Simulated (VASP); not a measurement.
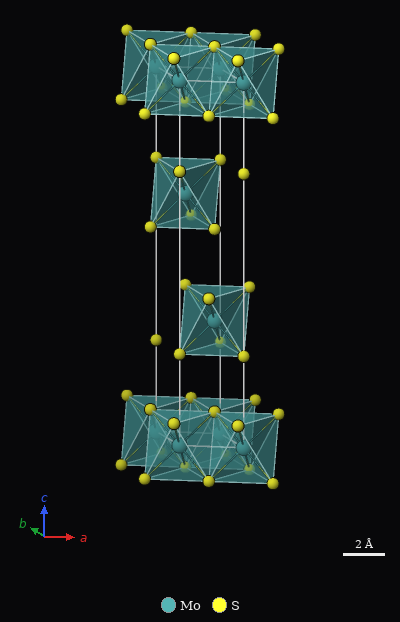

*The input geometry (polyhedral view of the cell 3 times as large as that of the calculation, set on its symmetry axes, seen slightly off an axis; polyhedra are completed across the faces of the cell).*

# Run report: MoS$_{2}$, single-point calculation (part 1 of 2)

MoS$_{2}$ (3 atoms in the cell), computed with Kohn-Sham DFT of a periodic cell, PBE, spin-orbit coupling, VASP PAW PBE potentials, recommended, no spin polarisation (VASP 6.6.1).

The structure derives from an entry of the Crystallography Open Database. It belongs to a series of runs on one base structure; here: grid = ENCUT=250 k=6x6x6 EDIFF=1e-07 PREC=Accurate LASPH=True LREAL=False SIGMA=0.02.

### INCAR
```
SYSTEM = MoS2
PREC = Accurate
ENCUT = 250
EDIFF = 1E-7
ISMEAR = 0
SIGMA = 0.02
LREAL = .FALSE.
LASPH = .TRUE.
NELM = 100
ALGO = Normal
ISIF = 2
LWAVE = .FALSE.
LCHARG = .FALSE.
LNONCOLLINEAR = .TRUE.
MAGMOM = 0 0 0 0 0 0 0 0 0
LORBIT = 11
LSORBIT = .TRUE.
GGA_COMPAT = .FALSE.
LMAXMIX = 4
GGA = PE
NBANDS = 42
```

### KPOINTS
```
Automatic mesh
0
G
  6 6 6
  0 0 0
```

### POSCAR
```
MoS2
1.0
    1.5855000000      0.9153888518      6.1149966667
   -1.5855000000      0.9153888518      6.1149966667
    0.0000000000     -1.8307777036      6.1149966667
Mo S
1 2
Direct
    0.0000000000      0.0000000000      0.0000000000
    0.2500000000      0.2500000000      0.2500000000
    0.7500000000      0.7500000000      0.7500000000
```

Run on 1 thread of Intel Xeon (Granite Rapids), 120 GiB of memory available, shared host.

Command:
```bash
cat potpaw_PBE.64/Mo_sv/POTCAR potpaw_PBE.64/S/POTCAR > POTCAR
mpirun -np 1 vasp_ncl > vasp.out
```

### OSZICAR
```
N       E                     dE             d eps       ncg     rms          rms(c)
DAV:   1     0.126761726920E+03    0.12676E+03   -0.93385E+03  3112   0.677E+02
DAV:   2    -0.168109212168E+02   -0.14357E+03   -0.13772E+03  3292   0.235E+02
DAV:   3    -0.224946950074E+02   -0.56838E+01   -0.56191E+01  3308   0.438E+01
DAV:   4    -0.225645357638E+02   -0.69841E-01   -0.69780E-01  3308   0.501E+00
DAV:   5    -0.225655424138E+02   -0.10066E-02   -0.10063E-02  3320   0.564E-01    0.257E+01
DAV:   6    -0.214633686490E+02    0.11022E+01   -0.49532E+00  2852   0.191E+01    0.101E+01
DAV:   7    -0.211709311337E+02    0.29244E+00   -0.19297E+00  2830   0.116E+01    0.671E+00
DAV:   8    -0.210235675587E+02    0.14736E+00   -0.22881E-01  3020   0.424E+00    0.204E+00
DAV:   9    -0.210257745329E+02   -0.22070E-02   -0.32921E-02  3154   0.108E+00    0.772E-01
DAV:  10    -0.210238894244E+02    0.18851E-02   -0.48873E-03  2996   0.593E-01    0.250E-01
DAV:  11    -0.210240693469E+02   -0.17992E-03   -0.88858E-04  3130   0.180E-01    0.968E-02
DAV:  12    -0.210239747222E+02    0.94625E-04   -0.26902E-04  3026   0.128E-01    0.155E-02
DAV:  13    -0.210239781596E+02   -0.34374E-05   -0.23280E-05  3030   0.278E-02    0.183E-02
DAV:  14    -0.210239838302E+02   -0.56706E-05   -0.76052E-06  2940   0.171E-02    0.506E-03
DAV:  15    -0.210239838640E+02   -0.33800E-07   -0.47944E-07  3076   0.538E-03
   1 F= -.21023984E+02 E0= -.21023886E+02  d E =-.196337E-03  mag=     0.0000    -0.0000     0.0000
```

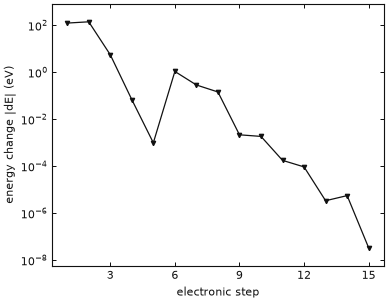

*Convergence of the self-consistent field: energy change |dE| against the electronic step.*

It takes 15 electronic steps. The density is held fixed in the first few steps, and dE rises again when its update begins.

### Parts of OUTCAR
```
SYSTEM = MoS2
   PREC = Accurate
   ENCUT = 250
   EDIFF = 1E-7
   ISMEAR = 0
   LREAL = .FALSE.
   LASPH = .TRUE.
   NELM = 100
   ISIF = 2
   LNONCOLLINEAR = .TRUE.
   LORBIT = 11
   LSORBIT = .TRUE.
   GGA = PE

 Found     32 irreducible k-points:

 Following reciprocal coordinates:
            Coordinates               Weight
  0.000000  0.000000  0.000000      1.000000
  0.166667  0.000000  0.000000      6.000000
  0.333333 -0.000000  0.000000      6.000000
  0.500000  0.000000  0.000000      3.000000
  0.166667  0.166667  0.000000      6.000000
  0.333333  0.166667  0.000000     12.000000
   k-points           NKPTS =     32   k-points in BZ     NKDIM =     32   number of bands    NBANDS=     42
   number of dos      NEDOS =    301   number of ions     NIONS =      3
   total plane-waves  NPLWV =  46656
   dimension x,y,z NGX =    36 NGY =   36 NGZ =   36
   dimension x,y,z NGXF=    72 NGYF=   72 NGZF=   72
   ions per type =               1   2
   NGX,Y,Z   is equivalent  to a cutoff of   9.38,  9.38,  9.38 a.u.
   NGXF,Y,Z  is equivalent  to a cutoff of  18.75, 18.75, 18.75 a.u.
 SYSTEM =  MoS2
   PREC   = accura    normal or accurate (medium, high low for compatibility)
   ISTART =      0    job   : 0-new  1-cont  2-samecut
   ICHARG =      2    charge: 1-file 2-atom 10-const
   ISPIN  =      1    spin polarized calculation?
   LNONCOLLINEAR =      T non collinear calculations
   LSORBIT =      T    spin-orbit coupling
   LASPH  =      T    aspherical Exc in radial PAW
   ENCUT  =  250.0 eV  18.37 Ry    4.29 a.u.   8.23  8.23  8.23*2*pi/ulx,y,z
   NELM   =    100;   NELMIN=  2; NELMDL= -5     # of ELM steps
   EDIFF  = 0.1E-06   stopping-criterion for ELM
   LREAL  =      F    real-space projection
   EDIFFG = 0.1E-05   stopping-criterion for IOM
   NSW    =      0    number of steps for IOM
   IBRION =     -1    ionic relax: 0-MD 1-quasi-New 2-CG
   NFREE  =      0    steps in history (QN), initial steepest desc. (CG)
   ISIF   =      2    stress and relaxation
   ISYM   =      2    0-nonsym 1-usesym 2-fastsym
   POTIM  = 0.5000    time-step for ionic-motion
   TEBEG  =    0.0;   TEEND  =   0.0 temperature during run
   PSTRESS=    0.0 pullay stress
   NELECT =      26.0000    total number of electrons
   NUPDOWN=      -1.0000    fix difference up-down
   EMIN   =  10.00;   EMAX   =-10.00  energy-range for DOS
   EFERMI =   0.00;   METHOD = LEGACY
   ISMEAR =     0;   SIGMA  =   0.02  broadening in eV -4-tet -1-fermi 0-gaus
   EFERMI_NEDOS =   21; number of points for ismear=-14 and -15
   IALGO  =     38    algorithm
   IMIX   =      4    mixing-type and parameters
     AMIX     =   0.40;   BMIX     =  1.00
     AMIX_MAG =   1.60;   BMIX_MAG =  1.00
  volume/ion in A,a.u.               =      17.75       119.78
  Fermi-wavevector in a.u.,A,eV,Ry     =   1.289118  2.436081 22.610522  1.661826
  Thomas-Fermi vector in A             =   2.421031
   LORBIT       =     11    0 simple, 1 ext, 2 COOP (PROOUT), +10 PAW based schemes
   GGA     = PE    functional components
   LHFCALC =     F    Hartree Fock is set to
   AEXX    =    0.0000 exact exchange contribution
   IVDW    =     0    specifies the selected vdW correction
   LEPSILON=     F    determine dielectric tensor
   LRPA    =     F    only Hartree local field effects (RPA)
 Gauss-broadening in eV      SIGMA  =   0.02
  energy-cutoff  :      250.00
  volume of cell :       53.25
 maximum number of plane-waves:       980
 NGX is ok and might be reduce to    36
   NGX = 17   NGY = 17   NGZ = 17

 number of electron      25.9999991 magnetization       0.0000000      0.0000000     -0.0000000

 number of electron      25.9999991 magnetization      -0.0000000      0.0000000     -0.0000000

 number of electron      25.9999991 magnetization       0.0000000      0.0000000      0.0000000

 Free energy of the ion-electron system (eV)
  ---------------------------------------------------
  ext. energy  EPLUGINS =         0.00000000
  ---------------------------------------------------
  free energy    TOTEN  =       -21.02398386 eV

  energy without entropy =      -21.02378753  energy(sigma->0) =      -21.02388570

 E-fermi :   7.6510     XC(G=0): -10.8217     alpha+bet :-13.5546

 val. band max:        7.5953301926   @ k =   0.0000   0.0000   0.0000
 cond. band min:       7.6647063723   @ k =  -0.3333   0.5000   0.3333
 fundamental gap:      0.0693761797
 Fermi energy:         7.6510256245

 k-point     1 :       0.0000    0.0000    0.0000
  band No.  band energies     occupation
      1     -53.9934      1.00000
      2     -53.9934      1.00000
      3     -29.6597      1.00000
      4     -29.6597      1.00000
      5     -27.2678      1.00000
      6     -27.2678      1.00000
      7     -27.2072      1.00000
      8     -27.2072      1.00000
      9      -7.3983      1.00000
     10      -7.3983      1.00000
     11      -5.7602      1.00000
     12      -5.7602      1.00000
     13       0.7083      1.00000
     14       0.7083      1.00000
     15       3.5580      1.00000
     16       3.5580      1.00000
     17       3.5903      1.00000
     18       3.5903      1.00000
     19       6.0055      1.00000
     20       6.0055      1.00000
     21       6.5382      1.00000
     22       6.5382      1.00000
     23       6.7551      1.00000
     24       6.7551      1.00000
     25       6.7741      1.00000
     26       6.7741      1.00000
     27       7.5051      1.00000
     28       7.5051      1.00000
     29       7.5953      0.99996
     30       7.5953      0.99996
     31      11.1707      0.00000
     32      11.1707      0.00000
     33      11.1969      0.00000
     34      11.1969      0.00000
     35      13.9456      0.00000
     36      13.9456      0.00000
     37      14.5529      0.00000
     38      14.5529      0.00000

 k-point     2 :       0.1667    0.0000    0.0000
  band No.  band energies     occupation
      1     -53.9837      1.00000
      2     -53.9837      1.00000
      3     -29.6903      1.00000
      4     -29.6903      1.00000
      5     -27.3003      1.00000
      6     -27.3003      1.00000
      7     -27.2503      1.00000
      8     -27.2503      1.00000
      9      -6.9573      1.00000
     10      -6.9573      1.00000
     11      -5.6872      1.00000
     12      -5.6872      1.00000
     13       1.2544      1.00000
     14       1.2544      1.00000
     15       2.8297      1.00000
     16       2.8297      1.00000
     17       3.7706      1.00000
     18       3.7706      1.00000
     19       4.7960      1.00000
     20       4.7960      1.00000
     21       5.8613      1.00000
     22       5.8613      1.00000
     23       6.1487      1.00000
     24       6.1487      1.00000
     25       6.6056      1.00000
     26       6.6056      1.00000
     27       7.9964      0.00000
     28       7.9964      0.00000
     29       8.4342      0.00000
     30       8.4342      0.00000
     31      10.5128      0.00000
     32      10.5128      0.00000
     33      10.9892      0.00000
     34      10.9892      0.00000
     35      15.3135      0.00000
     36      15.3135      0.00000
     37      15.6197      0.00000
     38      15.6197      0.00000

 k-point     3 :       0.3333   -0.0000    0.0000
  band No.  band energies     occupation
      1     -53.9639      1.00000
      2     -53.9639      1.00000
      3     -29.7564      1.00000
      4     -29.7564      1.00000
      5     -27.4371      1.00000
      6     -27.4371      1.00000
      7     -27.2556      1.00000
      8     -27.2556      1.00000
      9      -6.0282      1.00000
     10      -6.0282      1.00000
     11      -5.3743      1.00000
     12      -5.3743      1.00000
     13       1.7018      1.00000
     14       1.7018      1.00000
     15       2.1673      1.00000
     16       2.1673      1.00000
     17       3.0651      1.00000
     18       3.0651      1.00000
     19       3.6612      1.00000
     20       3.6612      1.00000
     21       4.9889      1.00000
     22       4.9889      1.00000
     23       5.8723      1.00000
     24       5.8723      1.00000
     25       6.0199      1.00000
     26       6.0199      1.00000
     27       8.7264      0.00000
     28       8.7264      0.00000
     29       9.0103      0.00000
     30       9.0104      0.00000
     31      11.0976      0.00000
     32      11.0976      0.00000
     33      11.3532      0.00000
     34      11.3532      0.00000
     35      14.3489      0.00000
     36      14.3489      0.00000
     37      15.3083      0.00000
     38      15.3083      0.00000
```
